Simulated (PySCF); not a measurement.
# SiCNClF2 (SMILES N#C[Si](F)(F)Cl): M06-2X/pcseg-2

What is the vertical ionisation energy of SiCNClF2 at M06-2X/pcseg-2? The job is set up through a Python script.

Program for the calculation: PySCF 2.14.0.

**1. The structure to begin with**

The species is SiCNClF2 (6 atoms), meant as a singlet with charge 0. As SMILES, `N#C[Si](F)(F)Cl`. The shape is that of a PBE0-D4/def2-TZVP optimisation.

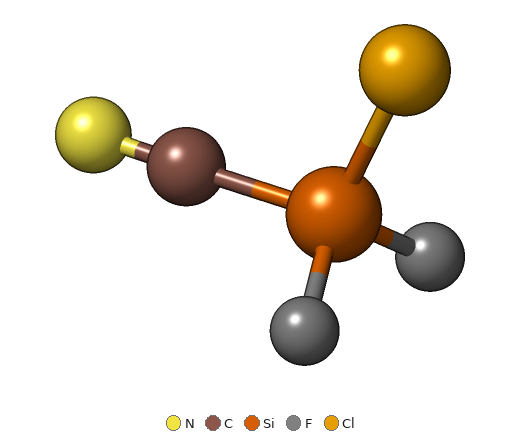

Viewed from a chosen angle; nitrogen yellow, carbon brown, silicon orange, fluorine grey, chlorine amber.

**2. A single-point energy at M06-2X/pcseg-2**

Contents of start.xyz:

```xyz
6

N      1.925400    -1.092200     1.077400
C      1.030100    -0.609300     0.540000
Si    -0.394400     0.176700    -0.290300
F     -1.487900    -0.920300    -0.527700
F      0.087600     0.719200    -1.679000
Cl    -1.118900     1.661900     0.833400
```

Contents of job.py:

```python
# N#C[Si](F)(F)Cl
from pyscf import gto, dft

molecule = gto.Mole()
molecule.atom = 'start.xyz'
molecule.verbose = 4
molecule.basis = 'pcseg-2'
molecule.max_memory = 1860
molecule.charge = 0
molecule.build()

ks = dft.RKS(molecule)
ks.xc = 'm06-2x'
ks.grids.level = 4
ks.conv_tol = 1e-10
ks.kernel()
if not ks.converged:
    ks = ks.newton().run(ks.mo_coeff, ks.mo_occ)

e_final = ks.e_tot
print('E(%s) = %.9f' % ('M06-2X', e_final))
```

The run is started by

```sh
$ OMP_NUM_THREADS=1 python job.py
```

What it wrote:

```text
PySCF version 2.14.0

[INPUT] num. atoms = 6
[INPUT] num. electrons = 62
[INPUT] charge = 0
[INPUT] spin (= nelec alpha-beta = 2S) = 0
[INPUT] symmetry False subgroup None
[INPUT] Mole.unit = angstrom
[INPUT] Symbol           X                Y                Z      unit          X                Y                Z       unit  Magmom
[INPUT]  1 N      1.925400000000  -1.092200000000   1.077400000000 AA    3.638478680238  -2.063958873250   2.035990926606 Bohr   0.0
[INPUT]  2 C      1.030100000000  -0.609300000000   0.540000000000 AA    1.946606880914  -1.151410127697   1.020452107265 Bohr   0.0
[INPUT]  3 Si    -0.394400000000   0.176700000000  -0.290300000000 AA   -0.745307983528   0.333914606211  -0.548587493961 Bohr   0.0
[INPUT]  4 F     -1.487900000000  -0.920300000000  -0.527700000000 AA   -2.811723500740  -1.739114952437  -0.997208475933 Bohr   0.0
[INPUT]  5 F      0.087600000000   0.719200000000  -1.679000000000 AA    0.165540008512   1.359091028787  -3.172850163145 Bohr   0.0
[INPUT]  6 Cl    -1.118900000000   1.661900000000   0.833400000000 AA   -2.114414560776   3.140535846415   1.574897752213 Bohr   0.0

nuclear repulsion = 351.977762982793
number of shells = 24
number of NR pGTOs = 314
number of NR cGTOs = 188
basis = pcseg-2
ecp = {}

******** <class 'pyscf.dft.rks.RKS'> ********
method = RKS
initial guess = minao
damping factor = 0
level_shift factor = 0
DIIS = <class 'pyscf.scf.diis.CDIIS'>
diis_start_cycle = 1
diis_space = 8
diis_damp = 0
SCF conv_tol = 1e-10
SCF conv_tol_grad = None
SCF max_cycles = 50
direct_scf = True
direct_scf_tol = 1e-13
XC library pyscf.dft.libxc version 7.0.0
    S. Lehtola, C. Steigemann, M. J.T. Oliveira, and M. A.L. Marques.,  SoftwareX 7, 1–5 (2018)
XC functionals = m06-2x
    Y. Zhao and D. G. Truhlar.,  Theor. Chem. Acc. 120, 215 (2008)
    Y. Zhao and D. G. Truhlar.,  Theor. Chem. Acc. 120, 215 (2008)
radial grids:
    Treutler-Ahlrichs [JCP 102, 346 (1995); DOI:10.1063/1.469408] (M4) radial grids

becke partition: Becke, JCP 88, 2547 (1988); DOI:10.1063/1.454033
pruning grids: <function nwchem_prune>
grids dens level: 4
symmetrized grids: False
atomic radii adjust function: <function treutler_atomic_radii_adjust>
small_rho_cutoff = 0
Set gradient conv threshold to 1e-05
Initial guess from minao.
tot grids = 171768
init E= -1043.14884547653
  HOMO = -0.398985668243388  LUMO = -0.0570700169502248  gap/eV = 9.30400
cycle= 1 E= -1042.34517690882  delta_E= 0.804  |g|= 0.736  |ddm|= 2.42
  HOMO = -0.416487309609941  LUMO = -0.0448964712645197  gap/eV = 10.11150
cycle= 2 E= -1042.24741025979  delta_E= 0.0978  |g|= 1.07  |ddm|= 0.985
  HOMO = -0.440787818128387  LUMO = -0.0242310724819239  gap/eV = 11.33509
cycle= 3 E= -1042.44710850074  delta_E= -0.2  |g|= 0.167  |ddm|= 0.567
  HOMO = -0.438598157084935  LUMO = -0.0176457852864642  gap/eV = 11.45470
cycle= 4 E= -1042.45210157245  delta_E= -0.00499  |g|= 0.0612  |ddm|= 0.105
  HOMO = -0.439124185676895  LUMO = -0.0157738432079562  gap/eV = 11.51995
cycle= 5 E= -1042.45282825894  delta_E= -0.000727  |g|= 0.00982  |ddm|= 0.0371
  HOMO = -0.438652046611749  LUMO = -0.0162751209745993  gap/eV = 11.49346
cycle= 6 E= -1042.45284700841  delta_E= -1.87e-05  |g|= 0.00274  |ddm|= 0.00964
  HOMO = -0.438913725309368  LUMO = -0.0162721001702639  gap/eV = 11.50066
cycle= 7 E= -1042.45284857938  delta_E= -1.57e-06  |g|= 0.000506  |ddm|= 0.00265
  HOMO = -0.438896807358533  LUMO = -0.0163086476225049  gap/eV = 11.49921
cycle= 8 E= -1042.45284864397  delta_E= -6.46e-08  |g|= 0.000119  |ddm|= 0.000671
  HOMO = -0.438890082398257  LUMO = -0.0162942726258133  gap/eV = 11.49942
cycle= 9 E= -1042.45284864716  delta_E= -3.19e-09  |g|= 3e-05  |ddm|= 0.000117
  HOMO = -0.438893300965263  LUMO = -0.0162983171998357  gap/eV = 11.49940
cycle= 10 E= -1042.45284864737  delta_E= -2.12e-10  |g|= 5.47e-06  |ddm|= 2.77e-05
  HOMO = -0.438893043778358  LUMO = -0.0162978257894121  gap/eV = 11.49940
cycle= 11 E= -1042.45284864738  delta_E= -7.73e-12  |g|= 1.49e-06  |ddm|= 7e-06
  HOMO = -0.438892919740911  LUMO = -0.0162979192169342  gap/eV = 11.49940
Extra cycle  E= -1042.45284864738  delta_E= -2.05e-12  |g|= 1.46e-06  |ddm|= 1.85e-06
converged SCF energy = -1042.45284864738
E(M06-2X) = -1042.452848647
```

Wall time 99 s (1 thread of Arm Neoverse V2, shared host); peak memory 1.8 GiB.

**3. The doublet cation**

Contents of job.py:

```python
from pyscf import gto, dft

molecule = gto.M(
    atom='''
N    1.925400  -1.092200   1.077400
C    1.030100  -0.609300   0.540000
Si  -0.394400   0.176700  -0.290300
F   -1.487900  -0.920300  -0.527700
F    0.087600   0.719200  -1.679000
Cl  -1.118900   1.661900   0.833400
''',
    basis='pcseg-2',
    max_memory=1860,
    verbose=3,
    spin=1,
    charge=1,
)

calc0 = dft.UKS(molecule)
calc0.xc = 'm06-2x'
calc0.grids.level = 4
calc0.conv_tol = 1e-10
calc0.kernel()
if not calc0.converged:
    calc0 = calc0.newton().run(calc0.mo_coeff, calc0.mo_occ)

e_final = calc0.e_tot
print('Final energy', e_final)
```

The run is started by

```sh
$ OMP_NUM_THREADS=1 python job.py
```

What it wrote:

```text
converged SCF energy = -1041.96577434739  <S^2> = 0.76574389  2S+1 = 2.0156824
Final energy -1041.9657743473924
```

Wall time 5.5 min (1 thread of Arm Neoverse V2, shared host); peak memory 1.9 GiB.

**4. What came out**

Level: M06-2X/pcseg-2.

```
                                          quantity           value
                    singlet SiCNClF2: total energy  -1042.45285 Eh
                   singlet SiCNClF2: dipole moment          1.95 D
                     singlet SiCNClF2: HOMO energy       -11.94 eV
                     singlet SiCNClF2: LUMO energy        -0.44 eV
                   singlet SiCNClF2: HOMO–LUMO gap        11.50 eV
                      doublet cation: total energy  -1041.96577 Eh
doublet cation: HOMO energy (highest over α and β)       -17.80 eV
 doublet cation: LUMO energy (lowest over α and β)       -14.60 eV
                              doublet cation: ⟨S²⟩           0.766
vertical ionisation energy (to the doublet cation)       13.254 eV
```

**Reading.** The vertical ionisation energy comes to 13.25 eV (306 kcal/mol). The negative HOMO energy of the first species, 11.94 eV, lies 1.31 eV below that difference. Mulliken charges (doublet cation) run from -0.31 on F4 to +1.29 on Si3.
